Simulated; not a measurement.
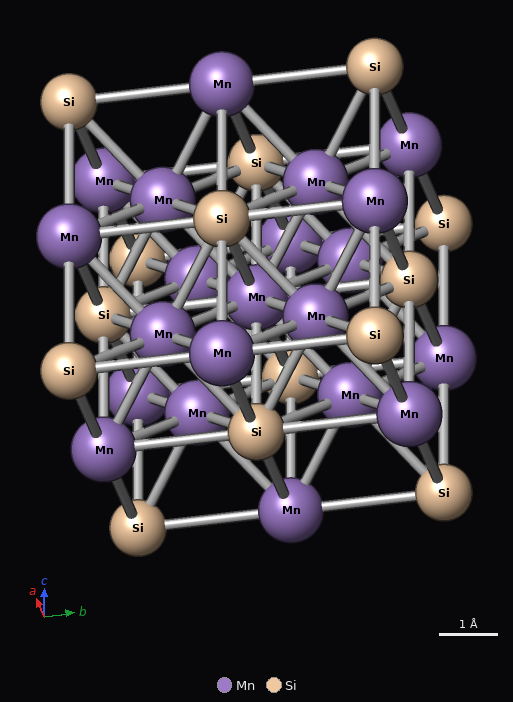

Fig. 1: The input geometry (ball-and-stick view of the cell 2 times as large as that of the calculation, set on its symmetry axes, seen at an oblique angle).

## Mn$_{3}$Si: single-point calculation (part 1 of 2)

System: Mn$_{3}$Si (Fm-3m, 8 atoms in the cell).
Method: DFT LDA, scalar-relativistic, plane waves, PAW, spin-polarised.

The structure derives from an entry of the Crystallography Open Database. Figures and captions count atoms from 1; the log counts them from 0 in places.

### Input
```yaml
crystal:
  lattice:
    - [0.0, 2.7471621971, -2.7471621971]
    - [0.0, 2.7471621971, 2.7471621971]
    - [5.4943243942, 0.0, 0.0]
  atoms:
    - { symbol: Mn, position: [0.0, 1.0, 0.5], spin: 3.5 }
    - { symbol: Mn, position: [0.0, 0.5, 0.25], spin: 3.5 }
    - { symbol: Mn, position: [0.0, 1.5, 0.75], spin: -3.5 }
    - { symbol: Si, position: [0.0, 0.0, 0.0] }
    - { symbol: Mn, position: [0.5, 1.5, 1.0], spin: -3.5 }
    - { symbol: Mn, position: [0.5, 1.0, 0.75], spin: -3.5 }
    - { symbol: Mn, position: [0.5, 2.0, 1.25], spin: 3.5 }
    - { symbol: Si, position: [0.5, 0.5, 0.5] }
basis:
  ecutwfc: 420
  ecutrho_ratio: 4
kpoints:
  mp_grid: { grid: [8, 8, 6] }
hamiltonian:
  xc: lda
scf:
  occupations: { method: gaussian, width: 0.05 }
  lower_state_search: "off"
output:
  forces: true
  stress: true
  eigenvalues: true
  populations: true
magnetization:
  spin_polarized: true
```

Hardware: 2 threads of Arm Neoverse V2, 24 GiB of memory available, shared host.

Run as:
```bash
dft run input.yaml --threads 2 --pin off --max-ram 5120MiB --backend cpu --events-out ev --progress --plain --runs-dir out
```

### Output
```
Engine: dft, aarch64-unknown-linux-gnu
Pseudopotentials: kind: paw
Pseudopotential: Mn, paw, valence charge 15, recommended cutoff 420 eV (normal), Mn.paw
Pseudopotential: Si, paw, valence charge 4, recommended cutoff 420 eV (normal), Si.paw
Functional definition: SPW92
  exchange = slater_x
  correlation = pw_c
Crystal: 8 atoms, lattice volume = 82.930 Å³
Basis set: ecut = 420 eV, 1659 PW (Γ)
Bands: 72, of which v1, the nominal top of the filled ones, is band 49 counted from 1 (48 counted from 0)
Symmetry: 8 space group operations
Space group: P4mm (ITA 99), of the structure as read, at distance tolerance 4.4e-5 Å
Magnetic group: BNS 99.170 (UNI 830), of the structure as read, at distance tolerance 4.4e-5 Å
k-points: 60 of 384 (time reversal used)
Non-local potential: Mn, projectors of the file, l = 0: 3, l = 1: 2, l = 2: 3, l = 3: 1
Non-local potential: Si, projectors of the file, l = 0: 2, l = 1: 2, l = 2: 2
PAW form: soft (Blöchl's): semilocal exchange-correlation on the pseudo side does not see the compensation charge
PAW frozen core: Mn, regenerated for the run's functional, and the local potential with it (the file was generated under x = pbe(κ = 0.804, μ = 0.2195149727645171), c = pbe(β = 0.06672455060314922))
PAW frozen core: Si, regenerated for the run's functional, and the local potential with it (the file was generated under x = pbe(κ = 0.804, μ = 0.2195149727645171), c = pbe(β = 0.06672455060314922))
PAW one-centre angular grid: Mn, 590 points (default); XC on 64 Gauss nodes
PAW one-centre angular grid: Si, 110 points (default); XC on 64 Gauss nodes
Initial density: superposition of atomic densities (chi_scale 0.1, normalization cell)
Starting moments: Σ|m| = 21 μB on 6 of 8 sites
Starting magnetic order: antiferromagnet; a translation exchanges its spin sublattices: spin-degenerate at every k-point
Initial wavefunctions: pseudopotential atomic-orbital guess
Functional: x = slater, c = lda
the translation (0.5, 0.5, 0.5) carries every atom to within crystal.symmetry.tolerance of an atom of its element with the starting moment reversed, but both spin channels are solved: the dense FFT box has an odd point count along it
iter 1 solved again at ethr=2.37e-3 eV; its pass at ethr=3.10e-3 eV (dr2=2.33e0 eV) is discarded
SCF iter   1: F=—  HF=-24265.208691 eV  |F-HF|=—  |Δ(HF+E_count)|=         —  Δρ=1.13e-1 (↑1.13e-1 ↓1.13e-1)  dr2=2.34e0  dr2_m=8.83e0  M=-0.000 μB ∫|m|=13.196 μB  β_m=0.30  ethr=2.37e-3  ⟨swp⟩=2.1  Hψ=40698  notcnv=0
Mixer restart at iter 1: flushing history
preconditioner: auto → Kerker (q_TF=auto, 2.805 Å⁻¹)  [metal: Δε(μ)=0.010 eV  Ē_g=8.339 eV  σ=0.050 eV  W_gap=0.11  n_scr=36 (ndim 8)  ℏωp=28.8 eV  f_vac=0.000  D(μ)=9.01/eV (n_scr^D=122)]
spin=Collinear: Kerker preconditioning applied to the charge; magnetization (m = ρ↑ − ρ↓) channel mixes plain (no charge-response kernel on spin).
spin-set hold released at iteration 1 (the charge has settled, or the pull on large starting moments outlasts its swing): the magnetisation degrees of freedom join the quasi-Newton model from the next iteration; the mixer history was flushed
SCF iter   2: F=—  HF=-24265.576781 eV  |F-HF|=—  |Δ(HF+E_count)|=   3.68e-1  Δρ=8.82e-2 (↑8.82e-2 ↓8.82e-2)  dr2=8.54e-1  dr2_m=5.66e0  M=0.000 μB ∫|m|=12.474 μB  β_m=0.65  ethr=2.37e-3  ⟨swp⟩=3.0  Hψ=13395  notcnv=0
SCF iter   3: F=—  HF=-24267.868603 eV  |F-HF|=—  |Δ(HF+E_count)|=    2.29e0  Δρ=7.17e-2 (↑7.17e-2 ↓7.17e-2)  dr2=9.26e0  dr2_m=1.67e0  M=0.000 μB ∫|m|=9.006 μB  β_m=0.58  ethr=8.71e-4  ⟨swp⟩=3.2  Hψ=18407  notcnv=0  defer=1350
SCF iter   4: F=—  HF=-24268.565270 eV  |F-HF|=—  |Δ(HF+E_count)|=   6.97e-1  Δρ=9.69e-2 (↑9.69e-2 ↓9.68e-2)  dr2=2.28e1  dr2_m=2.22e0  M=-0.001 μB ∫|m|=6.340 μB  β_m=0.42  ethr=8.71e-4  ⟨swp⟩=3.8  Hψ=17482  notcnv=0  defer=1790
SCF iter   5: F=—  HF=-24267.816904 eV  |F-HF|=—  |Δ(HF+E_count)|=   7.48e-1  Δρ=3.35e-2 (↑3.35e-2 ↓3.35e-2)  dr2=2.23e0  dr2_m=3.85e-1  M=-0.000 μB ∫|m|=5.605 μB  β_m=0.71  ethr=8.71e-4  ⟨swp⟩=3.3  Hψ=15171  notcnv=0  defer=1768
SCF iter   6: F=—  HF=-24267.899049 eV  |F-HF|=—  |Δ(HF+E_count)|=   8.21e-2  Δρ=2.03e-2 (↑1.98e-2 ↓2.03e-2)  dr2=7.25e-1  dr2_m=1.32e-1  M=-0.006 μB ∫|m|=4.644 μB  β_m=0.85  ethr=8.71e-4  ⟨swp⟩=3.0  Hψ=10954  notcnv=0  defer=1726
SCF iter   7: F=—  HF=-24267.917394 eV  |F-HF|=—  |Δ(HF+E_count)|=   1.83e-2  Δρ=1.43e-2 (↑1.43e-2 ↓8.01e-3)  dr2=2.68e-1  dr2_m=3.99e-2  M=0.106 μB ∫|m|=4.078 μB  β_m=0.90  ethr=7.40e-4  ⟨swp⟩=2.1  Hψ=9934  notcnv=0  defer=1769
SCF iter   8: F=—  HF=-24268.072226 eV  |F-HF|=—  |Δ(HF+E_count)|=   1.55e-1  Δρ=4.13e-2 (↑4.13e-2 ↓3.65e-2)  dr2=5.26e0  dr2_m=2.48e-1  M=-0.751 μB ∫|m|=3.774 μB  β_m=0.54  ethr=2.73e-4  ⟨swp⟩=3.5  Hψ=12166  notcnv=0  defer=1777  recentre
SCF iter   9: F=—  HF=-24267.910171 eV  |F-HF|=—  |Δ(HF+E_count)|=   1.62e-1  Δρ=8.09e-3 (↑8.09e-3 ↓4.40e-3)  dr2=9.59e-2  dr2_m=1.47e-2  M=0.134 μB ∫|m|=3.870 μB  β_m=0.62  ethr=2.73e-4  ⟨swp⟩=3.2  Hψ=12956  notcnv=0  defer=1783
SCF iter  10: F=—  HF=-24267.921429 eV  |F-HF|=—  |Δ(HF+E_count)|=   1.13e-2  Δρ=9.71e-3 (↑9.71e-3 ↓8.85e-3)  dr2=3.68e-1  dr2_m=5.17e-3  M=-0.089 μB ∫|m|=3.770 μB  β_m=0.41  ethr=9.78e-5  ⟨swp⟩=2.3  Hψ=9973  notcnv=0  defer=1781  recentre
SCF iter  11: F=—  HF=-24267.910045 eV  |F-HF|=—  |Δ(HF+E_count)|=   1.14e-2  Δρ=3.11e-3 (↑3.11e-3 ↓1.61e-3)  dr2=1.17e-2  dr2_m=2.30e-3  M=0.048 μB ∫|m|=3.794 μB  β_m=0.63  ethr=9.78e-5  ⟨swp⟩=2.3  Hψ=9188  notcnv=0  defer=1781
SCF iter  12: F=—  HF=-24267.910196 eV  |F-HF|=—  |Δ(HF+E_count)|=   1.51e-4  Δρ=1.01e-3 (↑9.69e-4 ↓1.01e-3)  dr2=2.66e-3  dr2_m=1.37e-4  M=0.007 μB ∫|m|=3.810 μB  β_m=0.71  ethr=1.20e-5  ⟨swp⟩=1.9  Hψ=8694  notcnv=0  defer=1781
SCF iter  13: F=—  HF=-24267.910103 eV  |F-HF|=—  |Δ(HF+E_count)|=   9.31e-5  Δρ=2.60e-4 (↑2.60e-4 ↓1.14e-4)  dr2=5.75e-5  dr2_m=1.41e-5  M=0.003 μB ∫|m|=3.808 μB  β_m=0.75  ethr=2.71e-6  ⟨swp⟩=1.5  Hψ=7026  notcnv=0  defer=1781
SCF iter  14: F=—  HF=-24267.910101 eV  |F-HF|=—  |Δ(HF+E_count)|=   1.41e-6  Δρ=2.68e-4 (↑1.23e-4 ↓2.68e-4)  dr2=1.16e-4  dr2_m=1.00e-5  M=0.000 μB ∫|m|=3.809 μB  β_m=0.75  ethr=5.86e-8  ⟨swp⟩=2.0  Hψ=12305  notcnv=0  defer=1781
SCF iter  15: F=—  HF=-24267.910098 eV  |F-HF|=—  |Δ(HF+E_count)|=   3.16e-6  Δρ=1.61e-4 (↑1.61e-4 ↓7.52e-5)  dr2=3.65e-5  dr2_m=4.91e-6  M=-0.000 μB ∫|m|=3.808 μB  β_m=0.75  ethr=5.86e-8  ⟨swp⟩=2.1  Hψ=8455  notcnv=0  defer=1781
SCF iter  16: F=—  HF=-24267.910101 eV  |F-HF|=—  |Δ(HF+E_count)|=   2.70e-6  Δρ=2.36e-4 (↑2.36e-4 ↓1.68e-4)  dr2=1.47e-4  dr2_m=5.93e-6  M=0.006 μB ∫|m|=3.808 μB  β_m=0.48  ethr=3.72e-8  ⟨swp⟩=2.0  Hψ=8681  notcnv=0  defer=1781  recentre
SCF iter  17: F=—  HF=-24267.910097 eV  |F-HF|=—  |Δ(HF+E_count)|=   4.02e-6  Δρ=7.13e-5 (↑7.13e-5 ↓4.34e-5)  dr2=8.28e-6  dr2_m=1.17e-6  M=0.001 μB ∫|m|=3.807 μB  β_m=0.74  ethr=3.72e-8  ⟨swp⟩=2.0  Hψ=8145  notcnv=0  defer=1781
SCF iter  18: F=—  HF=-24267.910097 eV  |F-HF|=—  |Δ(HF+E_count)|=   5.02e-8  Δρ=4.63e-5 (↑4.63e-5 ↓3.83e-5)  dr2=4.85e-6  dr2_m=5.21e-7  M=0.000 μB ∫|m|=3.807 μB  β_m=0.74  ethr=8.45e-9  ⟨swp⟩=1.0  Hψ=6875  notcnv=0  defer=1781
SCF iter  19: F=—  HF=-24267.910097 eV  |F-HF|=—  |Δ(HF+E_count)|=   9.24e-8  Δρ=1.20e-5 (↑1.09e-5 ↓1.20e-5)  dr2=5.36e-7  dr2_m=5.92e-9  M=0.001 μB ∫|m|=3.807 μB  β_m=0.67  ethr=4.95e-9  ⟨swp⟩=1.2  Hψ=6975  notcnv=0  defer=1781
SCF iter  20: F=—  HF=-24267.910097 eV  |F-HF|=—  |Δ(HF+E_count)|=   1.59e-8  Δρ=8.72e-6 (↑8.61e-6 ↓8.72e-6)  dr2=2.29e-7  dr2_m=9.98e-9  M=0.001 μB ∫|m|=3.808 μB  β_m=0.62  ethr=5.47e-10  ⟨swp⟩=2.0  Hψ=7795  notcnv=0  defer=1781
SCF iter  21: F=-24267.910097 eV  HF=-24267.910097 eV  |F-HF|=2.86e-8  |Δ(HF+E_count)|=   5.32e-9  Δρ=4.30e-6 (↑2.13e-6 ↓4.30e-6)  dr2=3.02e-8  dr2_m=2.87e-9  M=0.001 μB ∫|m|=3.807 μB  ethr=1.02e-10  ⟨swp⟩=9.4  Hψ=38377  notcnv=0
SCF 1 converged in 21 iterations: F = -24267.910097 eV  dr2 = 3.02e-8
  greatest PAW one-centre occupation: 1.001 electrons in one spin orbital (limit 2), on the Mn atom at site 4 (counted from 0), in its partial waves of l = 1
```

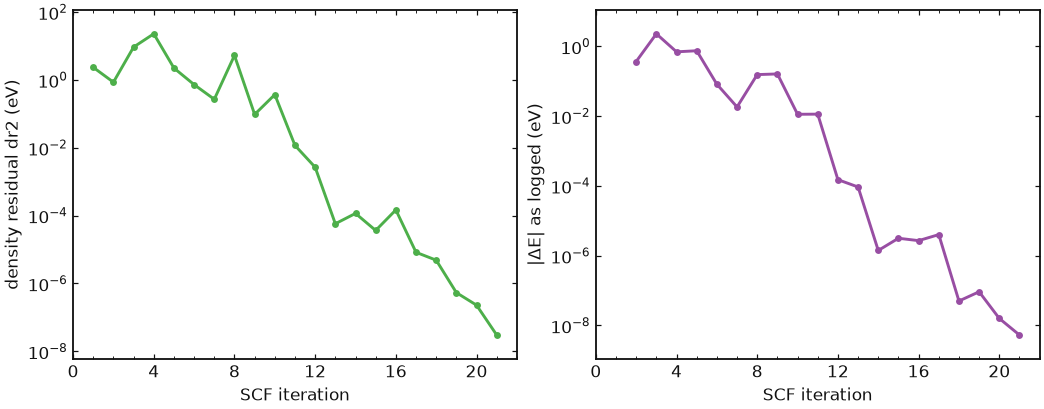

Fig. 2: Convergence of the self-consistent field: density residual dr2 and size of the energy change against the SCF iteration. The residual falls unevenly and jumps up by a factor of two or more 6 times on the way down.

```
SCF converged after 21 iterations
Magnetization: 0.0008 μB (49.0004 up, 48.9996 down)
Absolute magnetization: 3.9122 μB (∫|ρ↑−ρ↓|, with the PAW one-centre terms)
Spin contamination: 1.6781 ħ² per cell (⟨S²⟩ above its minimum at these occupations)
Per-site moments (μB) at R_I (Å): [(1.6453601557230786, 0.9813838035395103), (0.00024370737143563194, 0.9813838035395103), (0.0002302399220253978, 0.98138380353951), (-0.0025381078402393438, 0.98138380353951), (-1.6455323768310899, 0.98138380353951), (0.00023023992202499683, 0.98138380353951), (0.00024370737143527928, 0.9813838035395103), (0.0025261566588302307, 0.9813838035395103)]
Free energy (F): -24267.910097 eV
Harris-Foulkes:  -24267.910097 eV  (|F-HF|=2.86e-8)
Internal energy: -24267.892770 eV  (E = F + TS)
E sigma→0 (E₀):  -24267.901433 eV
Entropy (-TS):   -0.017327 eV (-2.166 meV/atom)
Fermi energy:    19.366865 eV
--- Per-component energies (eV) ---
  E_band       = -905.622777
  E_kinetic    = 1964.531658
  E_local      = -10777.654872  (includes V_loc(G=0)·N_el)
  E_nonlocal   = 1506.908471
  E_hartree    = 4589.437078
  E_xc         = -811.091873
  E_vxc        = -997.513553  (∫ρ·V_xc dr)
  E_paw        = -8415.474505  (= ΣΔE_a)
  E_vpaw       = -1780.768044  (= ΣTr[D̂ρ^β])
  E_aug_tail   = -0.000051  (compensation charges beyond the density's cutoff)
  E_ewald      = -12327.021056
  E_core_change = 2.472380  (= ΣΔE_core)
  E_smearing   = -0.017327  (= −TS)
  E_closure    = -0.000000  (closes the sum)
  Σ components = -24267.910097   (vs F -24267.910097, Δ=0.00e0)
```

The LDA single point behind this (8 atoms in its input) needed 68 s on 2 threads of Arm Neoverse V2. The machine was shared, and the program was a development build.
